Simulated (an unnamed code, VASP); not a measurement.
**CaCu2O3: VASP beside the unnamed code**

One calculation is typed for both programs; each brings its own data sets and cutoff. How far apart do they land? The cell comes out of the VASP series on this material, whose earlier steps may have relaxed, scaled or displaced it; both programs get it as it stands.

Calculated with the unnamed code; plane waves, with VASP 6.6.1 beside it; single point at r2SCAN with rVV10 and electric field gradients at r2SCAN with rVV10.

### Step 1. The structure

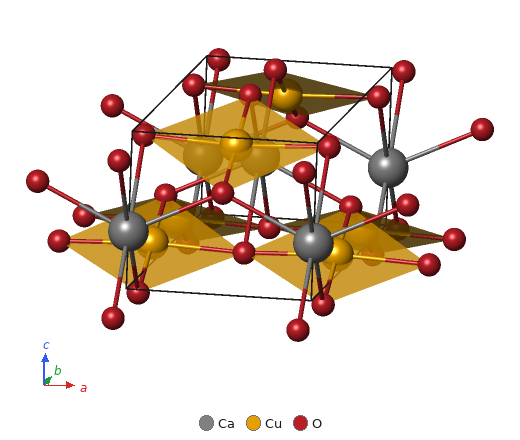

The cell as given, slightly off an axis (calcium grey, copper orange, oxygen red). Some periodic images of atoms are drawn too.

### Step 2. The unnamed code: single point, r2SCAN with rVV10

The unnamed code runs on its default PAW (the set named soft_2) files.

A single point gives forces, pressure and levels at one fixed geometry, so differences don't come from the geometry; what else differs is listed under the comparison.

Contents of input.yaml:

```yaml
crystal:
  lattice:
    - [4.0537761648, 0.0, 0.0]
    - [0.0, 10.2307341413, 0.0]
    - [0.0, 0.0, 3.457659227]
  atoms:
    - { symbol: Ca, position: [0.0, 0.0, 0.3649935645] }
    - { symbol: Ca, position: [0.5, 0.5, 0.6350064355] }
    - { symbol: Cu, position: [0.0, 0.665739622, 0.1324772355] }
    - { symbol: Cu, position: [0.0, 0.334260378, 0.1324772355] }
    - { symbol: Cu, position: [0.5, 0.834260378, 0.8675227645] }
    - { symbol: Cu, position: [0.5, 0.165739622, 0.8675227645] }
    - { symbol: O, position: [0.5, 0.0, 0.6449507537] }
    - { symbol: O, position: [0.0, 0.5, 0.3550492463] }
    - { symbol: O, position: [0.0, 0.1682634275, 0.8936728481] }
    - { symbol: O, position: [0.5, 0.6682634275, 0.1063271519] }
    - { symbol: O, position: [0.5, 0.3317365725, 0.1063271519] }
    - { symbol: O, position: [0.0, 0.8317365725, 0.8936728481] }
hamiltonian:
  xc: r2scan
  pseudopotentials: { kind: paw }
  dispersion: rvv10
kpoints:
  mp_grid: { grid: [7, 3, 8] }
scf:
  occupations: { method: tetrahedron }
output:
  forces: true
  stress: true
```

On the command line:

```
$ dft run input.yaml --threads 4 --pin off --max-ram 9216MiB --backend cpu --events-out ev --progress --plain --runs-dir out
```

Numbers of over 12 decimals in the logs are rounded to 6 here.

Log:

```text
Warning: output.forces, output.stress, relax.cell or npt_langevin: where a Kohn–Sham band that disperses or a degenerate level is filled in part under the method tetrahedron, the forces or the stress that this run publishes need not agree with its energy (scf.occupations.method in the input reference, under Limitations); prefer a smearing scheme for the forces or the stress
band count auto-derived: 81 (N_el = 132.0; filled up to band 66; 80 by the electrons, moments and atoms)
Engine: dft, aarch64-unknown-linux-gnu
Pseudopotentials: kind: paw
Pseudopotential: Ca, paw, valence charge 10, recommended cutoff 500 eV (meta_gga), Ca.paw
Pseudopotential: Cu, paw, valence charge 19, recommended cutoff 500 eV (meta_gga), Cu.paw
Pseudopotential: O, paw, valence charge 6, recommended cutoff 500 eV (meta_gga), O.paw
Functional definition: r2SCAN+rVV10
  parameter k0 = 0.174
  parameter k1 = 0.065
  parameter a1 = 4.9479
  exchange = r2scan_x(k0 = k0, k1 = k1, a1 = a1)
  correlation = r2scan_c + rvv10(11.95, 0.0093)
Crystal: 12 atoms, lattice volume = 143.400 Å³
Basis set: ecut = 500 eV, 3659 PW (Γ), exchange–correlation on 144×360×120 points (64 copies of the dense FFT grid, shifted against one another)
Bands: 81, of which v1, the nominal top of the filled ones, is band 66 counted from 1 (65 counted from 0)
Symmetry: 8 space group operations
Space group: Pmmn (ITA 59), of the structure as read, at distance tolerance 5.2e-5 Å
k-points: 40 of 168
Non-local potential: Ca, projectors of the file, l = 0: 3, l = 1: 2, l = 2: 2
Non-local potential: Cu, projectors of the file, l = 0: 3, l = 1: 2, l = 2: 3, l = 3: 1
Non-local potential: O, projectors of the file, l = 0: 2, l = 1: 2, l = 2: 1
PAW form: soft (Blöchl's): semilocal exchange-correlation on the pseudo side does not see the compensation charge
rVV10 density: all electrons in the spheres
PAW frozen core: Ca, regenerated for the run's functional (the file was generated under x = pbe(κ = 0.804, μ = 0.219515), c = pbe(β = 0.066725))
PAW frozen core: Cu, regenerated for the run's functional (the file was generated under x = pbe(κ = 0.804, μ = 0.219515), c = pbe(β = 0.066725))
PAW frozen core: O, regenerated for the run's functional (the file was generated under x = pbe(κ = 0.804, μ = 0.219515), c = pbe(β = 0.066725))
PAW one-centre angular grid: Ca, 302 points (default); XC on 160 Gauss nodes
PAW one-centre angular grid: Cu, 590 points (default); XC on 160 Gauss nodes
PAW one-centre angular grid: O, 302 points (default); XC on 160 Gauss nodes
Initial density: superposition of atomic densities (neutral atoms: chi_scale 0, normalization atom), corrected by the library's trained network
Initial wavefunctions: pseudopotential atomic-orbital guess
Functional: x = r2scan, c = r2scan + rvv10(b = 11.95, C = 0.0093); τ floored in thin density (d = 2e-4 eV/Å³)
SCF iter   1: F=—  HF=-33575.163870 eV  |F-HF|=—  |Δ(HF+E_count)|=         —  Δρ=1.89e-2  dr2=3.00e-1  dr2_τ=2.95e-1  ethr=1.77e-3  ⟨swp⟩=6.3  Hψ=13006  notcnv=0  defer=105
preconditioner: auto → Kerker (q_TF=auto, 2.691 Å⁻¹)  [metal: no gap  n_scr=56 (ndim 8)  ℏωp=30.4 eV  f_vac=0.029]
SCF iter   2: F=—  HF=-33575.366182 eV  |F-HF|=—  |Δ(HF+E_count)|=   2.02e-1  Δρ=8.71e-3  dr2=8.59e-2  dr2_τ=4.04e-3  ethr=2.28e-4  ⟨swp⟩=3.1  Hψ=6727  notcnv=0  defer=283
SCF iter   3: F=—  HF=-33575.341945 eV  |F-HF|=—  |Δ(HF+E_count)|=   2.42e-2  Δρ=6.08e-3  dr2=3.82e-2  dr2_τ=1.61e-3  ethr=6.51e-5  ⟨swp⟩=2.1  Hψ=4717  notcnv=0  defer=283
SCF iter   4: F=—  HF=-33575.335262 eV  |F-HF|=—  |Δ(HF+E_count)|=   6.68e-3  Δρ=2.30e-3  dr2=7.52e-3  dr2_τ=1.65e-4  ethr=2.90e-5  ⟨swp⟩=2.4  Hψ=3244  notcnv=0  defer=283
SCF iter   5: F=—  HF=-33575.333683 eV  |F-HF|=—  |Δ(HF+E_count)|=   1.58e-3  Δρ=6.72e-4  dr2=7.46e-4  dr2_τ=2.68e-5  ethr=5.70e-6  ⟨swp⟩=2.8  Hψ=4465  notcnv=0  defer=283
SCF iter   6: F=—  HF=-33575.333607 eV  |F-HF|=—  |Δ(HF+E_count)|=   7.63e-5  Δρ=2.38e-4  dr2=1.05e-4  dr2_τ=8.80e-6  ethr=5.65e-7  ⟨swp⟩=2.9  Hψ=5334  notcnv=0  defer=283
SCF iter   7: F=—  HF=-33575.333593 eV  |F-HF|=—  |Δ(HF+E_count)|=   1.36e-5  Δρ=1.04e-4  dr2=1.54e-5  dr2_τ=1.35e-6  ethr=7.94e-8  ⟨swp⟩=2.6  Hψ=4979  notcnv=0  defer=283
SCF iter   8: F=—  HF=-33575.333595 eV  |F-HF|=—  |Δ(HF+E_count)|=   2.14e-6  Δρ=6.99e-5  dr2=8.59e-6  dr2_τ=2.52e-7  ethr=1.16e-8  ⟨swp⟩=2.2  Hψ=5088  notcnv=0  defer=283
SCF iter   9: F=—  HF=-33575.333596 eV  |F-HF|=—  |Δ(HF+E_count)|=   7.70e-7  Δρ=1.76e-5  dr2=4.83e-7  dr2_τ=3.75e-8  ethr=6.50e-9  ⟨swp⟩=2.6  Hψ=4772  notcnv=0  defer=283
SCF iter  10: F=—  HF=-33575.333596 eV  |F-HF|=—  |Δ(HF+E_count)|=   4.48e-7  Δρ=6.18e-6  dr2=1.25e-7  dr2_τ=3.15e-9  ethr=7.58e-11  ⟨swp⟩=8.0  Hψ=14236  notcnv=0
SCF iter  11: F=-33575.333597 eV  HF=-33575.333597 eV  |F-HF|=1.35e-8  |Δ(HF+E_count)|=   1.79e-7  Δρ=2.48e-6  dr2=2.17e-8  dr2_τ=4.76e-10  ethr=7.58e-11  ⟨swp⟩=4.0  Hψ=9473  notcnv=0
SCF 1 converged in 11 iterations: F = -33575.333597 eV  dr2 = 2.17e-8
  greatest PAW one-centre occupation: 1.000 electrons in one spin orbital (limit 2), on the Cu atom at site 5 (counted from 0), in its partial waves of l = 0
SCF converged after 11 iterations
Stability not checked: this state was not tested for a lower state beside it, because cold or Methfessel-Paxton smearing, or corrected tetrahedra, fill the levels in a way that the test cannot read (fill_not_monotonic; see scf.lower_state_search)
Free energy (F): -33575.333597 eV
Harris-Foulkes:  -33575.333597 eV  (|F-HF|=1.35e-8)
Internal energy: -33575.333612 eV  (E = F + TS)
E sigma→0 (E₀):  -33575.333597 eV
Entropy (-TS):   0.000015 eV (0.001 meV/atom)
Fermi energy:    10.090221 eV
--- Per-component energies (eV) ---
  E_band       = -2234.388574
  E_kinetic    = 2802.509921
  E_local      = -23847.561931  (includes V_loc(G=0)·N_el)
  E_nonlocal   = 1991.151578
  E_hartree    = 10261.011764
  E_xc         = -1040.575397
  E_vxc        = -1513.595404  (∫ρ·V_xc dr)
  E_paw        = -9389.221644  (= ΣΔE_a)
  E_vpaw       = -2287.434982  (= ΣTr[D̂ρ^β])
  E_aug_tail   = 0.004874  (compensation charges beyond the density's cutoff)
  E_vtau       = 98.518197  (kinetic-family band-sum trace: ∫τ·v_τ [+ j·A + Jᵃ·Aᵃ] dr)
  E_ewald      = -14350.815370
  E_core_change = -1.837408  (= ΣΔE_core)
  E_smearing   = 0.000015  (= −TS)
  E_closure    = -0.000000  (closes the sum)
  Σ components = -33575.333597   (vs F -33575.333597, Δ=0.00e0)
--- Forces (eV/Å), atoms counted from 1 ---
  atom   1  Ca     0.00000000     0.00000000     0.04223674
  atom   2  Ca     0.00000000     0.00000000    -0.04223674
  atom   3  Cu     0.00000000     0.06460364    -0.07833210
  atom   4  Cu     0.00000000    -0.06460364    -0.07833210
  atom   5  Cu     0.00000000    -0.06460364     0.07833210
  atom   6  Cu     0.00000000     0.06460364     0.07833210
  atom   7  O      0.00000000     0.00000000    -0.01844952
  atom   8  O      0.00000000     0.00000000     0.01844952
  atom   9  O      0.00000000    -0.01972491     0.03816701
  atom  10  O      0.00000000    -0.01972491    -0.03816701
  atom  11  O      0.00000000     0.01972491    -0.03816701
  atom  12  O      0.00000000     0.01972491     0.03816701
  max |Σ_I F_I| component: 6.94e-18 eV/Å
--- Stress (GPa, compression-positive) ---
       -1.489936       0.000000       0.000000
        0.000000      -1.927522       0.000000
        0.000000       0.000000      -0.583252
  P = ⅓ Tr σ = -1.3336 GPa (-13.336 kbar)
--- Band table (eV; the first three rows and the last of 40) ---
  k-point 0: bands = [... 62 lower, 8.4379, 8.6299, 8.7879, 9.0345, 9.0738, 9.0787, 12.4459, 13.7554, ... 11 higher]
  k-point 1: bands = [... 62 lower, 8.4295, 8.6405, 8.8800, 8.9463, 9.0287, 9.0749, 12.7564, 14.0721, ... 11 higher]
  k-point 2: bands = [... 62 lower, 8.4127, 8.6635, 8.7762, 8.9040, 9.0921, 9.1932, 13.5474, 14.8266, ... 11 higher]
  k-point 39: bands = [... 62 lower, 8.7658, 8.7875, 10.5369, 10.5534, 10.9322, 10.9946, 14.0156, 14.0601, ... 11 higher]
```

Wall time 49 s (4 threads of Arm Neoverse N1, shared host); peak memory 1.3 GiB.

The run ends at a pressure of -1.33 GPa, with forces up to 0.10 eV/Å.

(Continued in part 2 of 3.)

[Lines on the potential files, build, host, timing and source positions are cut from VASP's logs without a mark.]

[Logs are printed without paths, hosts, clocks, repeated set-up lines and the standing remarks that a program may print on its own settings, such as how far it seeks lower states.]

[Hosts, paths, dates, database ids (printed as entryN), source tags and the programs' standing remarks are cut or masked in the printed files.]
